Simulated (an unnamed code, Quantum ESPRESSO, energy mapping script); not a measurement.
# VCl2O: J from the energies of magnetic orders, part 2 of 3

Wanted: the magnetic order of VCl2O, its couplings and an estimate of its ordering temperature, by PBE+U (3.52 eV), QE, GBRV.

PBE with U = 3.52 eV on V d, ortho-atomic projectors; plane waves, U on orthogonalised atomic orbitals unless named otherwise, collinear spin, no spin–orbit coupling.

So far. Step 3 (Run 1 (parallel; cell A, 8 atoms)): The run ends ferromagnetic.

**4. Run 2 (compensated +−; cell A, 8 atoms)**

Level of this step: PBE with U = 3.52 eV on V d, ortho-atomic projectors, GBRV potentials (Quantum ESPRESSO).

This order reverses 2 of the 2 neighbours at 3.52 Å, 0 of the 2 neighbours at 3.64 Å and 4 of the 4 neighbours at 5.06 Å, counted for an average magnetic atom.

Contents of pw.in:

```
&control
  calculation = 'scf'
  prefix = 'pw'
  outdir = './tmp/'
  pseudo_dir = './pseudo/'
  verbosity = 'low'
/
&system
  ibrav = 0
  nat = 8
  ntyp = 4
  ecutwfc = 45
  ecutrho = 360
  nbnd = 46
  occupations = 'smearing'
  smearing = 'fd'
  degauss = 0.00367493
  nspin = 2
  starting_magnetization(1) = 0.1538
  starting_magnetization(2) = -0.1538
/
&electrons
  conv_thr = 2.0e-08
  electron_maxstep = 120
  mixing_beta = 0.3
  mixing_mode = 'plain'
/
ATOMIC_SPECIES
  V1 50.9415 V.upf
  V2 50.9415 V.upf
  Cl 35.4500 Cl.upf
  O 15.9990 O.upf
CELL_PARAMETERS angstrom
  0.00000000 -3.64216000 0.00000000
  -1.75894400 1.82108000 -6.54454900
  7.03577600 0.00000000 0.00000000
ATOMIC_POSITIONS crystal
  V1 0.50000000 0.00000000 0.00000000
  V2 0.50000000 0.00000000 0.50000000
  Cl 0.37281800 0.74563600 0.68640900
  Cl 0.37281800 0.74563600 0.18640900
  Cl 0.62718200 0.25436400 0.81359100
  Cl 0.62718200 0.25436400 0.31359100
  O 0.00000000 0.00000000 0.00000000
  O 0.00000000 0.00000000 0.50000000
K_POINTS automatic
  7 7 4 0 0 0
HUBBARD {ortho-atomic}
U V1-3d 3.52
U V2-3d 3.52
```

Run with:

```bash
$ OMP_NUM_THREADS=1 mpirun -n 4 pw.x -nk 4 -in pw.in > pw.out
```

Output:

```text
[banner, memory and clock lines left out]
Program PWSCF v.7.5 starts
[...]
unit-cell volume          =    1131.7418 (a.u.)^3
     number of atoms/cell      =            8
[...]
number of electrons       =        66.00
     number of Kohn-Sham states=           46
     kinetic-energy cutoff     =      45.0000  Ry
     charge density cutoff     =     360.0000  Ry
     scf convergence threshold =      2.0E-08
[...]
Exchange-correlation= SLA  PW   PBE  PBE
[...]
Hubbard projectors: ortho-atomic
     Hubbard parameters of DFT+U (Dudarev formulation) in eV:
[...]
atomic species   magnetization
[...]
4 Sym. Ops., with inversion, found
[...]
number of k points=    60  Fermi-Dirac smearing, width (Ry)=  0.0037
[...]
Number of occupied Hubbard levels =    6.0000
     Atomic wfc used for Hubbard projectors are orthogonalized
[...]
iteration #  1     ecut=    45.00 Ry     beta= 0.30
[...]
Number of occupied Hubbard levels =    4.8318
[...]
total energy              =    -487.45854010 Ry
     estimated scf accuracy    <       2.26381125 Ry
     total magnetization       =     0.00 Bohr mag/cell
     absolute magnetization    =     3.11 Bohr mag/cell
     iteration #  2     ecut=    45.00 Ry     beta= 0.30
[...]
total energy              =    -487.78478563 Ry
     estimated scf accuracy    <       1.68512274 Ry
     total magnetization       =    -0.00 Bohr mag/cell
     absolute magnetization    =     4.95 Bohr mag/cell
     iteration #  3     ecut=    45.00 Ry     beta= 0.30
[...]
total energy              =    -488.06953937 Ry
     estimated scf accuracy    <       0.30719634 Ry
     total magnetization       =     0.00 Bohr mag/cell
     absolute magnetization    =     3.33 Bohr mag/cell
[...]
total energy              =    -488.12452821 Ry
[...]
iteration # 16     ecut=    45.00 Ry     beta= 0.30
[...]
total energy              =    -488.12452832 Ry
     estimated scf accuracy    <       0.00000003 Ry
     total magnetization       =     0.00 Bohr mag/cell
     absolute magnetization    =     3.00 Bohr mag/cell
     iteration # 17     ecut=    45.00 Ry     beta= 0.30
[...]
Magnetic moment per site  (integrated on atomic sphere of radius R)
     atom   1 (R=0.206)  charge=  9.1939  magn=  0.8743
     atom   2 (R=0.206)  charge=  9.1933  magn= -0.8742
     atom   3 (R=0.274)  charge=  5.2947  magn= -0.0003
[...]
atom   7 (R=0.206)  charge=  5.0454  magn= -0.1466
     atom   8 (R=0.206)  charge=  5.0460  magn=  0.1466
     End of self-consistent calculation
     =================== HUBBARD OCCUPATIONS ===================
     ------------------------ ATOM    1 ------------------------
     Tr[ns(  1)] (up, down, total) =   2.26214  1.01377  3.27591
     Atomic magnetic moment for atom   1 =   1.24837
     SPIN  1
     eigenvalues:
       0.285  0.293  0.322  0.369  0.992
     eigenvectors (columns):
       0.000  0.000 -0.000  0.482 -0.876
      -0.000 -0.000 -1.000 -0.001  0.000
[...]
occupation matrix ns (before diag.):
[...]
SPIN  2
     eigenvalues:
[...]
eigenvectors (columns):
[...]
occupation matrix ns (before diag.):
[...]
------------------------ ATOM    2 ------------------------
     Tr[ns(  2)] (up, down, total) =   1.01377  2.26214  3.27591
     Atomic magnetic moment for atom   2 =  -1.24837
     SPIN  1
     eigenvalues:
[...]
eigenvectors (columns):
[...]
occupation matrix ns (before diag.):
[...]
SPIN  2
     eigenvalues:
[...]
eigenvectors (columns):
[...]
occupation matrix ns (before diag.):
[...]
-0.263  0.000  0.000  0.514 -0.000
       0.000  0.000 -0.000 -0.000  0.293
     Number of occupied Hubbard levels =    6.5518
     Number of k-points >= 100: set verbosity='high' to print the bands.
     the Fermi energy is     3.2314 ev
!    total energy              =    -488.12452836 Ry
     estimated scf accuracy    <       0.00000002 Ry
     smearing contrib. (-TS)   =      -0.00000006 Ry
     internal energy E=F+TS    =    -488.12452830 Ry
     The total energy is F=E-TS. E is the sum of the following terms:
     one-electron contribution =    -381.15504687 Ry
     hartree contribution      =     208.70779225 Ry
     xc contribution           =     -91.18529329 Ry
     ewald contribution        =    -224.91513209 Ry
     Hubbard energy            =       0.42315171 Ry
     total magnetization       =     0.00 Bohr mag/cell
     absolute magnetization    =     3.00 Bohr mag/cell
     convergence has been achieved in  17 iterations
```

Spin moment in the sphere by atom:

| atom | spin moment in the sphere (μB) |
| --- | --- |
| V1 | 0.874 |
| V2 | -0.874 |
| Cl3 | 0.000 |
| Cl4 | 0.000 |
| Cl5 | 0.000 |
| Cl6 | 0.000 |
| O7 | -0.147 |
| O8 | 0.147 |

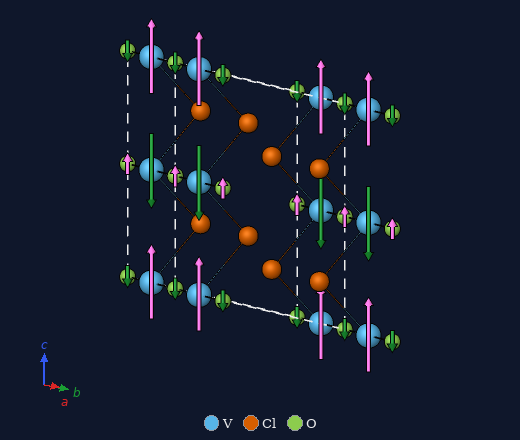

Spin moment in the sphere as arrows, the longest 0.874 μB. Up and down stand for the sign. Arrows give size and sign along the axis of quantisation, drawn up and down the page. Each arrow also spans its atom, so small moments look longer than they are. The two directions have two colours. 2×1×1 cells are drawn. Some periodic images of atoms are drawn too.

The run ends antiferromagnetic, 2.86 meV a magnetic atom above the parallel order of its cell, a difference that unlike orbital or electronic states can set, not exchange alone.

**5. Order 3: parallel, cell B of 8 atoms**

A new cell needs its own zero of energy.

This run holds the same structure in another cell (a 3.642 → 3.518 Å, c 7.036 → 7.284 Å, α 104.5 → 105.0°, γ 105.0 → 104.5°).

Contents of pw.in:

```
&control
  calculation = 'scf'
  prefix = 'pw'
  outdir = './tmp/'
  pseudo_dir = './pseudo/'
  verbosity = 'low'
/
&system
  ibrav = 0
  nat = 8
  ntyp = 3
  ecutwfc = 45
  ecutrho = 360
  nbnd = 48
  occupations = 'smearing'
  smearing = 'fd'
  degauss = 0.00367493
  nspin = 2
  starting_magnetization(1) = 0.1538
/
&electrons
  conv_thr = 2.0e-08
  electron_maxstep = 120
  mixing_beta = 0.3
  mixing_mode = 'plain'
/
ATOMIC_SPECIES
  V 50.9415 V.upf
  Cl 35.4500 Cl.upf
  O 15.9990 O.upf
CELL_PARAMETERS angstrom
  3.51788800 0.00000000 0.00000000
  -1.75894400 1.82108000 6.54454900
  0.00000000 -7.28432000 0.00000000
ATOMIC_POSITIONS crystal
  V 0.00000000 0.00000000 0.25000000
  V 0.00000000 0.00000000 0.75000000
  Cl 0.62718200 0.25436400 0.81359100
  Cl 0.62718200 0.25436400 0.31359100
  Cl 0.37281800 0.74563600 0.68640900
  Cl 0.37281800 0.74563600 0.18640900
  O 0.00000000 0.00000000 0.50000000
  O 0.00000000 0.00000000 0.00000000
K_POINTS automatic
  7 7 4 0 0 0
HUBBARD {ortho-atomic}
U V-3d 3.52
```

Output:

```text
[banner, memory and clock lines left out]
Program PWSCF v.7.5 starts
[...]
unit-cell volume          =    1131.7418 (a.u.)^3
     number of atoms/cell      =            8
[...]
number of electrons       =        66.00
     number of Kohn-Sham states=           48
     kinetic-energy cutoff     =      45.0000  Ry
     charge density cutoff     =     360.0000  Ry
[...]
The total energy is F=E-TS. E is the sum of the following terms:
     one-electron contribution =    -381.18065990 Ry
     hartree contribution      =     208.73844555 Ry
     xc contribution           =     -91.19003448 Ry
     ewald contribution        =    -224.91513209 Ry
     Hubbard energy            =       0.42239333 Ry
     total magnetization       =     2.00 Bohr mag/cell
     absolute magnetization    =     3.13 Bohr mag/cell
     convergence has been achieved in  17 iterations
[key lines of the parts left out:]
!    total energy              =    -488.12498818 Ry
the Fermi energy is     3.1440 ev
```

The run ends ferromagnetic. For each magnetic atom its energy differs from the parallel run of the first cell by -0.27 meV, an error that one common reference would have brought in.

**6. Compensated +− start in cell B (8 atoms)**

This order reverses 0 of the 2 neighbours at 3.52 Å, 2 of the 2 neighbours at 3.64 Å and 4 of the 4 neighbours at 5.06 Å, counted for an average magnetic atom.

Changes to pw.in since step 5:

```diff
@@ -10,6 +10,6 @@
   nat = 8
-  ntyp = 3
+  ntyp = 4
   ecutwfc = 45
   ecutrho = 360
-  nbnd = 48
+  nbnd = 46
   occupations = 'smearing'
@@ -19,2 +19,3 @@
   starting_magnetization(1) = 0.1538
+  starting_magnetization(2) = -0.1538
 /
@@ -27,3 +28,4 @@
 ATOMIC_SPECIES
-  V 50.9415 V.upf
+  V1 50.9415 V.upf
+  V2 50.9415 V.upf
   Cl 35.4500 Cl.upf
@@ -35,4 +37,4 @@
 ATOMIC_POSITIONS crystal
-  V 0.00000000 0.00000000 0.25000000
-  V 0.00000000 0.00000000 0.75000000
+  V1 0.00000000 0.00000000 0.25000000
+  V2 0.00000000 0.00000000 0.75000000
   Cl 0.62718200 0.25436400 0.81359100
@@ -46,2 +48,3 @@
 HUBBARD {ortho-atomic}
-U V-3d 3.52
+U V1-3d 3.52
+U V2-3d 3.52
```

Output:

```text
[banner, memory and clock lines left out]
Program PWSCF v.7.5 starts
[...]
unit-cell volume          =    1131.7418 (a.u.)^3
     number of atoms/cell      =            8
[...]
number of electrons       =        66.00
     number of Kohn-Sham states=           46
     kinetic-energy cutoff     =      45.0000  Ry
     charge density cutoff     =     360.0000  Ry
[...]
The total energy is F=E-TS. E is the sum of the following terms:
     one-electron contribution =    -381.14291725 Ry
     hartree contribution      =     208.69133933 Ry
     xc contribution           =     -91.18008515 Ry
     ewald contribution        =    -224.91513209 Ry
     Hubbard energy            =       0.42301020 Ry
     total magnetization       =    -0.00 Bohr mag/cell
     absolute magnetization    =     2.62 Bohr mag/cell
     convergence has been achieved in  16 iterations
[key lines of the parts left out:]
!    total energy              =    -488.12378497 Ry
the Fermi energy is     3.3562 ev
```

The run ends antiferromagnetic, 8.18 meV a magnetic atom above the parallel order of its cell, a difference that unlike orbital or electronic states can set, not exchange alone.

**7. Parallel start in cell C (8 atoms)**

The parallel order again, as the reference for this cell.

This run holds the same structure in another cell (a 3.518 → 5.064 Å, b 7.017 → 5.064 Å, c 7.284 → 7.017 Å, α 105.0 → 89.3°, β 90.0 → 68.9°, γ 104.5 → 88.0°).

Contents of pw.in:

```
&control
  calculation = 'scf'
  prefix = 'pw'
  outdir = './tmp/'
  pseudo_dir = './pseudo/'
  verbosity = 'low'
/
&system
  ibrav = 0
  nat = 8
  ntyp = 3
  ecutwfc = 45
  ecutrho = 360
  nbnd = 48
  occupations = 'smearing'
  smearing = 'fd'
  degauss = 0.00367493
  nspin = 2
  starting_magnetization(1) = 0.1538
/
&electrons
  conv_thr = 2.0e-08
  electron_maxstep = 120
  mixing_beta = 0.3
  mixing_mode = 'plain'
/
ATOMIC_SPECIES
  V 50.9415 V.upf
  Cl 35.4500 Cl.upf
  O 15.9990 O.upf
CELL_PARAMETERS angstrom
  -3.51788800 3.64216000 0.00000000
  3.51788800 3.64216000 0.00000000
  -1.75894400 1.82108000 -6.54454900
ATOMIC_POSITIONS crystal
  V 0.25000000 0.25000000 0.00000000
  V 0.75000000 0.75000000 0.00000000
  Cl 0.62718200 0.00000000 0.74563600
  Cl 0.12718200 0.50000000 0.74563600
  Cl 0.37281800 0.00000000 0.25436400
  Cl 0.87281800 0.50000000 0.25436400
  O 0.00000000 0.00000000 0.00000000
  O 0.50000000 0.50000000 0.00000000
K_POINTS automatic
  5 5 5 0 0 0
HUBBARD {ortho-atomic}
U V-3d 3.52
```

Output:

```text
[banner, memory and clock lines left out]
Program PWSCF v.7.5 starts
[...]
unit-cell volume          =    1131.7418 (a.u.)^3
     number of atoms/cell      =            8
[...]
number of electrons       =        66.00
     number of Kohn-Sham states=           48
     kinetic-energy cutoff     =      45.0000  Ry
     charge density cutoff     =     360.0000  Ry
[...]
The total energy is F=E-TS. E is the sum of the following terms:
     one-electron contribution =    -381.18091824 Ry
     hartree contribution      =     208.73881714 Ry
     xc contribution           =     -91.19017377 Ry
     ewald contribution        =    -224.91513209 Ry
     Hubbard energy            =       0.42238827 Ry
     total magnetization       =     2.00 Bohr mag/cell
     absolute magnetization    =     3.13 Bohr mag/cell
     convergence has been achieved in  17 iterations
[key lines of the parts left out:]
!    total energy              =    -488.12501916 Ry
the Fermi energy is     3.1644 ev
```

The run ends ferromagnetic. For each magnetic atom its energy differs from the parallel run of the first cell by -0.48 meV, an error that one common reference would have brought in.

**8. Compensated +− start in cell C (8 atoms)**

This order reverses 2 of the 2 neighbours at 3.52 Å, 2 of the 2 neighbours at 3.64 Å and 0 of the 4 neighbours at 5.06 Å, counted for an average magnetic atom.

Changes to pw.in since step 7:

```diff
@@ -10,6 +10,6 @@
   nat = 8
-  ntyp = 3
+  ntyp = 4
   ecutwfc = 45
   ecutrho = 360
-  nbnd = 48
+  nbnd = 46
   occupations = 'smearing'
@@ -19,2 +19,3 @@
   starting_magnetization(1) = 0.1538
+  starting_magnetization(2) = -0.1538
 /
@@ -27,3 +28,4 @@
 ATOMIC_SPECIES
-  V 50.9415 V.upf
+  V1 50.9415 V.upf
+  V2 50.9415 V.upf
   Cl 35.4500 Cl.upf
@@ -35,4 +37,4 @@
 ATOMIC_POSITIONS crystal
-  V 0.25000000 0.25000000 0.00000000
-  V 0.75000000 0.75000000 0.00000000
+  V1 0.25000000 0.25000000 0.00000000
+  V2 0.75000000 0.75000000 0.00000000
   Cl 0.62718200 0.00000000 0.74563600
@@ -46,2 +48,3 @@
 HUBBARD {ortho-atomic}
-U V-3d 3.52
+U V1-3d 3.52
+U V2-3d 3.52
```

Output:

```text
[banner, memory and clock lines left out]
Program PWSCF v.7.5 starts
[...]
unit-cell volume          =    1131.7418 (a.u.)^3
     number of atoms/cell      =            8
[...]
number of electrons       =        66.00
     number of Kohn-Sham states=           46
     kinetic-energy cutoff     =      45.0000  Ry
     charge density cutoff     =     360.0000  Ry
[...]
The total energy is F=E-TS. E is the sum of the following terms:
     one-electron contribution =    -381.12613213 Ry
     hartree contribution      =     208.67054551 Ry
     xc contribution           =     -91.17676635 Ry
     ewald contribution        =    -224.91513209 Ry
     Hubbard energy            =       0.42378855 Ry
     total magnetization       =    -0.00 Bohr mag/cell
     absolute magnetization    =     2.59 Bohr mag/cell
     convergence has been achieved in  15 iterations
[key lines of the parts left out:]
!    total energy              =    -488.12369652 Ry
the Fermi energy is     3.3688 ev
```

The run ends antiferromagnetic, 9.00 meV a magnetic atom above the parallel order of its cell, a difference that unlike orbital or electronic states can set, not exchange alone.

[end of part 2 of 3]

[Logs and program files are shortened in this print: banners, set-up blocks, solver, clock and traceback lines can be left out without a mark of their own.]

[Logs are printed without paths, hosts, clocks, repeated set-up lines and the standing remarks that a program may print on its own settings, such as how far it seeks lower states.]

[Hosts, paths, dates, database ids (printed as entryN), source tags and the programs' standing remarks are cut or masked in the printed files.]

[Where a cell is said to come from a database of computed structures, the database is the Materials Project.]
